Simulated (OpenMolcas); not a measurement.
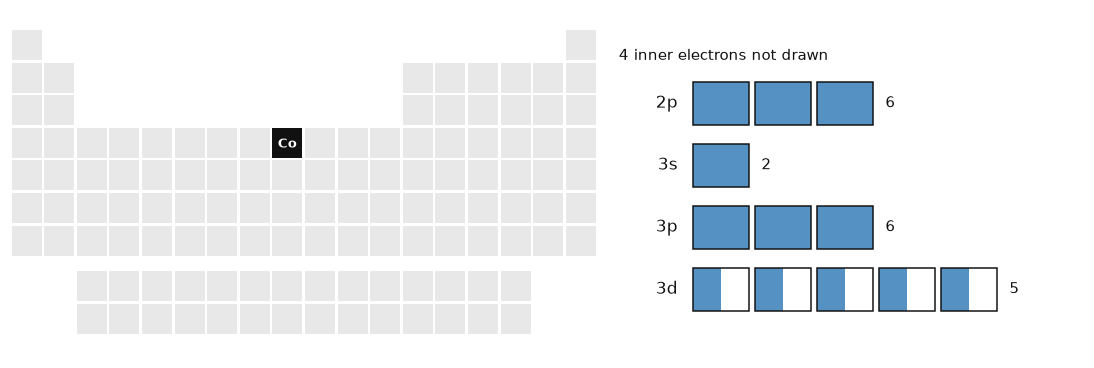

Left, the place of cobalt in the periodic table; right, the outer shells of the leading configuration of the lowest level: a box for each of the 2l + 1 orbitals, shaded by the share of the shell that is filled, with the electron count at the right.

**Multiconfigurational calculation: Co⁴⁺ (part 1 of 2)**

Co⁴⁺, among 6 point charges of −2.2 e at 2.04 Å, trigonal prism (D3h), axial distortion 0.94, whose field is part of the energies. Computed at this level: state-averaged CASSCF, active space 5 electrons in the shell 3d, basis ANO-RCC-VDZP, DKH2 scalar Hamiltonian, spin-orbit coupling by RASSI with atomic mean-field integrals (OpenMolcas).

## The input
```
&GATEWAY
Coord
1

Co 0.0 0.0 0.0
Basis=ANO-RCC-VDZP
Group=NoSym
NoMove
AngMom=0.0 0.0 0.0
AMFI
XField
6 Angstrom 0
1.471257 0.000000 1.413154 -2.200000
-0.735628 1.274146 1.413154 -2.200000
-0.735628 -1.274146 1.413154 -2.200000
1.471257 0.000000 -1.413154 -2.200000
-0.735628 1.274146 -1.413154 -2.200000
-0.735628 -1.274146 -1.413154 -2.200000
&SEWARD
&RASSCF
FileOrb=start.orb
Symmetry=1
Spin=6
nActEl=5 0 0
Inactive=9
Ras2=5
CIRoot=1 1 1
SDav=1
CIMx=300
Iter=120 100
PrWF=0.3
OrbListing=Nothing
MaxOrb=0
>>> COPY $Project.JobIph JOB001
&RASSCF
FileOrb=start.orb
Symmetry=1
Spin=4
nActEl=5 0 0
Inactive=9
Ras2=5
CIRoot=24 24 1
SDav=24
CIMx=300
Iter=120 100
PrWF=0.3
OrbListing=Nothing
MaxOrb=0
>>> COPY $Project.JobIph JOB002
&RASSCF
FileOrb=start.orb
Symmetry=1
Spin=2
nActEl=5 0 0
Inactive=9
Ras2=5
CIRoot=75 75 1
SDav=75
CIMx=300
Iter=120 100
PrWF=0.3
OrbListing=Nothing
MaxOrb=0
>>> COPY $Project.JobIph JOB003
&RASSI
NrOfJobIphs=3 1 24 75
1
1 2 3 4 5 6 7 8 9 10 11 12 13 14 15 16 17 18 19 20 21 22 23 24
1 2 3 4 5 6 7 8 9 10 11 12 13 14 15 16 17 18 19 20 21 22 23 24 25 26 27
28 29 30 31 32 33 34 35 36 37 38 39 40 41 42 43 44 45 46 47 48 49 50 51
52 53 54 55 56 57 58 59 60 61 62 63 64 65 66 67 68 69 70 71 72 73 74 75
IphNames
JOB001
JOB002
JOB003
EJob
SpinOrbit
DIPRint=1.0
SOCoupling=1000.0
Subsets=2
Property=9
'ANGMOM' 1 'ANGMOM' 2 'ANGMOM' 3 'MLTPL  1' 1 'MLTPL  1' 2 'MLTPL  1' 3
'AMFI' 1 'AMFI' 2 'AMFI' 3
SOProperty=3
'ANGMOM' 1 'ANGMOM' 2 'ANGMOM' 3
```

The file start.orb holds starting orbitals from an earlier step. A driver script formed the levels outside the program, from RASSI's spin-orbit matrix and the active-space energies, averaged over the components of each term or state.

Hardware: 1 CPU thread, shared host.

## The program's output (extracts)
```
--- SEWARD ---
Basis set label: CO.ANO-RCC...5S4P2D1F.

      Electronic valence basis set:
      ------------------
      Associated Effective Charge  27.000000 au
      Associated Actual Charge     27.000000 au
      Nuclear Model: Point charge

      Shell  nPrim  nBasis  Cartesian Spherical Contaminant
         s      21       5        X
         p      15       4        X
         d      10       2                 X
         f       6       1                 X
                  Relativistic Douglas-Kroll-Hess integrals:
                    - DKH order of Hamiltonian: 2
                    - DKH order of Properties : 0
                  Atomic mean-field integrals
--- RASSCF ---
Wave function specifications:
      -----------------------------

      Number of closed shell electrons          18
      Number of electrons in active shells       5
      Max number of holes in RAS1 space          0
      Max nr of electrons in RAS3 space          0
      Number of inactive orbitals                9
      Number of active orbitals                  5
      Number of secondary orbitals              20
      Spin quantum number                      2.5
      State symmetry                             1
Orbital specifications:
      -----------------------

      Symmetry species                           1
                                                 a
      Frozen orbitals                            0
      Inactive orbitals                          9
      Active orbitals                            5
      RAS1 orbitals                              0
      RAS2 orbitals                              5
      RAS3 orbitals                              0
      Secondary orbitals                        20
      Deleted orbitals                           0
      Number of basis functions                 34
      Number of CSFs                             1
      Number of root(s) required                 1
      Iter CI   SX   CI       RASSCF       Energy    max ROT     max BLB   max BLB  Level Ln srch  Step   QN
          iter iter root      energy       change     param      element    value   shift minimum  type update
 Nr of preliminary CI iterations:   1
      Total energies have been shifted. Add                -1000.00 au
        1   1    7    1  -400.96684539    0.00E+00   2.25E-01*   9  22 1 -7.39E-01*  0.00   0.00    SX    NO
        2   1    7    1  -401.70447328   -7.38E-01*  2.69E-02    7  20 1  3.25E-01*  0.28   0.00    SX    NO
        3   1    7    1  -401.73182260   -2.73E-02* -1.83E-02   11  24 1  3.71E-02*  0.17   0.00    SX    NO
        4   1    7    1  -401.73410879   -2.29E-03* -6.08E-03    7  20 1  2.86E-02*  0.22   0.00    SX    NO
        5   1    6    1  -401.73447287   -3.64E-04* -1.90E-03    9  22 1 -9.70E-03*  0.20   0.72    QN   YES
        6   1    5    1  -401.73454261   -6.97E-05* -1.77E-04    7  20 1  1.43E-04*  0.20   1.01    QN   YES
        7   1    4    1  -401.73454265   -4.03E-08* -7.44E-05   12  16 1  4.93E-05   0.20   0.89    QN   YES
        8   1    4    1  -401.73454265   -5.25E-09  -6.69E-06    7  14 1  7.16E-06   0.20   0.91    QN   YES
      Convergence after  8 iterations
        9   1    4    1  -401.73454265   -1.98E-10  -6.69E-06    7  14 1  3.18E-06   0.20   0.91    QN   YES
      Natural orbitals and occupation numbers for root  1
      sym 1:   1.000000   1.000000   1.000000   1.000000   1.000000
::    RASSCF root number  1 Total energy:  -1401.73454265
--- RASSCF ---
Wave function specifications:
      -----------------------------

      Number of closed shell electrons          18
      Number of electrons in active shells       5
      Max number of holes in RAS1 space          0
      Max nr of electrons in RAS3 space          0
      Number of inactive orbitals                9
      Number of active orbitals                  5
      Number of secondary orbitals              20
      Spin quantum number                      1.5
      State symmetry                             1
Orbital specifications:
      -----------------------

      Symmetry species                           1
                                                 a
      Frozen orbitals                            0
      Inactive orbitals                          9
      Active orbitals                            5
      RAS1 orbitals                              0
      RAS2 orbitals                              5
      RAS3 orbitals                              0
      Secondary orbitals                        20
      Deleted orbitals                           0
      Number of basis functions                 34
      Number of CSFs                            24
      Number of root(s) required                24
      Iter CI   SX   CI       RASSCF       Energy    max ROT     max BLB   max BLB  Level Ln srch  Step   QN
          iter iter root      energy       change     param      element    value   shift minimum  type update
 Nr of preliminary CI iterations:   1
      Total energies have been shifted. Add                -1000.00 au
        1   1    7    0  -401.48927870    0.00E+00  -1.29E-02   12  25 1 -2.53E-02*  0.20   0.00    SX    NO
        2   1    6    0  -401.49050825   -1.23E-03* -2.94E-03    9  22 1 -1.88E-02*  0.17   0.00    SX    NO
        3   1    6    0  -401.49062657   -1.18E-04*  1.62E-03    9  22 1  4.96E-03*  0.18   0.00    SX    NO
        4   1    6    0  -401.49064533   -1.88E-05* -6.15E-04    9  22 1 -2.52E-03*  0.18   0.00    SX    NO
        5   1    5    0  -401.49064853   -3.20E-06*  1.89E-04    9  22 1  9.86E-04*  0.18   0.71    QN   YES
        6   1    3    0  -401.49064921   -6.81E-07* -2.87E-06    9  22 1 -6.26E-06   0.18   1.00    QN   YES
        7   1    3    0  -401.49064921   -5.59E-11  -1.26E-06    7  20 1 -1.29E-06   0.18   1.09    QN   YES
      Convergence after  7 iterations
        8   1    3    0  -401.49064921    2.50E-12  -1.26E-06   12  16 1  2.42E-07   0.18   1.09    QN   YES
      Natural orbitals and occupation numbers for root  1
      sym 1:   1.176872   0.823128   1.000000   0.823129   1.176871
      Natural orbitals and occupation numbers for root  2
      sym 1:   1.176880   0.823120   1.000000   0.823120   1.176880
      Natural orbitals and occupation numbers for root  3
      sym 1:   1.172821   1.000000   0.827080   1.000000   1.000099
::    RASSCF root number  1 Total energy:  -1401.54650149
::    RASSCF root number  2 Total energy:  -1401.54649813
::    RASSCF root number  3 Total energy:  -1401.54348729
::    RASSCF root number  4 Total energy:  -1401.54348729
::    RASSCF root number  5 Total energy:  -1401.54335594
::    RASSCF root number  6 Total energy:  -1401.54335594
::    RASSCF root number  7 Total energy:  -1401.54318974
::    RASSCF root number  8 Total energy:  -1401.54318974
::    RASSCF root number  9 Total energy:  -1401.54121646
::    RASSCF root number 10 Total energy:  -1401.51929042
::    RASSCF root number 11 Total energy:  -1401.51929041
::    RASSCF root number 12 Total energy:  -1401.51317188
::    RASSCF root number 13 Total energy:  -1401.49731589
::    RASSCF root number 14 Total energy:  -1401.49731589
::    RASSCF root number 15 Total energy:  -1401.49730911
::    RASSCF root number 16 Total energy:  -1401.49016148
::    RASSCF root number 17 Total energy:  -1401.49016146
::    RASSCF root number 18 Total energy:  -1401.41084507
::    RASSCF root number 19 Total energy:  -1401.40783937
::    RASSCF root number 20 Total energy:  -1401.40783592
::    RASSCF root number 21 Total energy:  -1401.40769333
::    RASSCF root number 22 Total energy:  -1401.40769333
::    RASSCF root number 23 Total energy:  -1401.40768777
::    RASSCF root number 24 Total energy:  -1401.40768777
--- RASSCF ---
Wave function specifications:
      -----------------------------

      Number of closed shell electrons          18
      Number of electrons in active shells       5
      Max number of holes in RAS1 space          0
      Max nr of electrons in RAS3 space          0
      Number of inactive orbitals                9
      Number of active orbitals                  5
      Number of secondary orbitals              20
      Spin quantum number                      0.5
      State symmetry                             1
Orbital specifications:
      -----------------------

      Symmetry species                           1
                                                 a
      Frozen orbitals                            0
      Inactive orbitals                          9
      Active orbitals                            5
      RAS1 orbitals                              0
      RAS2 orbitals                              5
      RAS3 orbitals                              0
      Secondary orbitals                        20
      Deleted orbitals                           0
      Number of basis functions                 34
      Number of CSFs                            75
      Number of root(s) required                75
      Iter CI   SX   CI       RASSCF       Energy    max ROT     max BLB   max BLB  Level Ln srch  Step   QN
          iter iter root      energy       change     param      element    value   shift minimum  type update
 Nr of preliminary CI iterations:   1
      Total energies have been shifted. Add                -1000.00 au
        1   1    7    0  -401.34514196    0.00E+00  -7.83E-03   11  24 1 -1.53E-02*  0.18   0.00    SX    NO
        2   1    6    0  -401.34559086   -4.49E-04* -1.89E-03    9  22 1 -1.16E-02*  0.16   0.00    SX    NO
        3   1    6    0  -401.34563610   -4.52E-05*  1.03E-03    9  22 1  3.17E-03*  0.17   0.00    SX    NO
        4   1    6    0  -401.34564353   -7.43E-06* -4.02E-04    9  22 1 -1.62E-03*  0.17   0.00    SX    NO
        5   1    5    0  -401.34564485   -1.32E-06* -1.24E-04    9  22 1  6.47E-04*  0.17   0.70    QN   YES
        6   1    3    0  -401.34564514   -2.92E-07*  7.93E-07    9  22 1 -4.08E-06   0.17   1.00    QN   YES
        7   1    2    0  -401.34564514   -1.32E-11   1.21E-07    9  22 1 -7.57E-07   0.17   2.50    QN   YES
      Convergence after  7 iterations
        8   1    2    0  -401.34564514   -5.00E-12   1.21E-07    8  21 1  1.76E-08   0.17   2.50    QN   YES
      Natural orbitals and occupation numbers for root  1
      sym 1:   1.298374   1.258228   0.722654   0.723029   0.997715
      Natural orbitals and occupation numbers for root  2
      sym 1:   1.298375   1.258227   0.723029   0.722654   0.997715
      Natural orbitals and occupation numbers for root  3
      sym 1:   1.117693   1.143953   0.810331   0.810330   1.117693
::    RASSCF root number  1 Total energy:  -1401.46364831
::    RASSCF root number  2 Total energy:  -1401.46364831
::    RASSCF root number  3 Total energy:  -1401.46320957
::    RASSCF root number  4 Total energy:  -1401.46319908
::    RASSCF root number  5 Total energy:  -1401.46253260
::    RASSCF root number  6 Total energy:  -1401.46253259
::    RASSCF root number  7 Total energy:  -1401.46195531
::    RASSCF root number  8 Total energy:  -1401.46144849
::    RASSCF root number  9 Total energy:  -1401.46144849
::    RASSCF root number 10 Total energy:  -1401.46053619
::    RASSCF root number 11 Total energy:  -1401.46053619
::    RASSCF root number 12 Total energy:  -1401.46026448
::    RASSCF root number 13 Total energy:  -1401.46026448
::    RASSCF root number 14 Total energy:  -1401.43156722
::    RASSCF root number 15 Total energy:  -1401.43156722
::    RASSCF root number 16 Total energy:  -1401.42475202
::    RASSCF root number 17 Total energy:  -1401.42475202
::    RASSCF root number 18 Total energy:  -1401.42360595
::    RASSCF root number 19 Total energy:  -1401.42358955
::    RASSCF root number 20 Total energy:  -1401.42296062
::    RASSCF root number 21 Total energy:  -1401.41936475
::    RASSCF root number 22 Total energy:  -1401.41936474
::    RASSCF root number 23 Total energy:  -1401.41926322
::    RASSCF root number 24 Total energy:  -1401.41132468
::    RASSCF root number 25 Total energy:  -1401.41132468
::    RASSCF root number 26 Total energy:  -1401.40784340
::    RASSCF root number 27 Total energy:  -1401.40784340
::    RASSCF root number 28 Total energy:  -1401.40708754
::    RASSCF root number 29 Total energy:  -1401.40708066
::    RASSCF root number 30 Total energy:  -1401.40596625
```

(Continued in part 2.) Outcome of the run: converged.

Run time: the OpenMolcas run behind this took 34 s of wall time on one thread (processor not recorded).
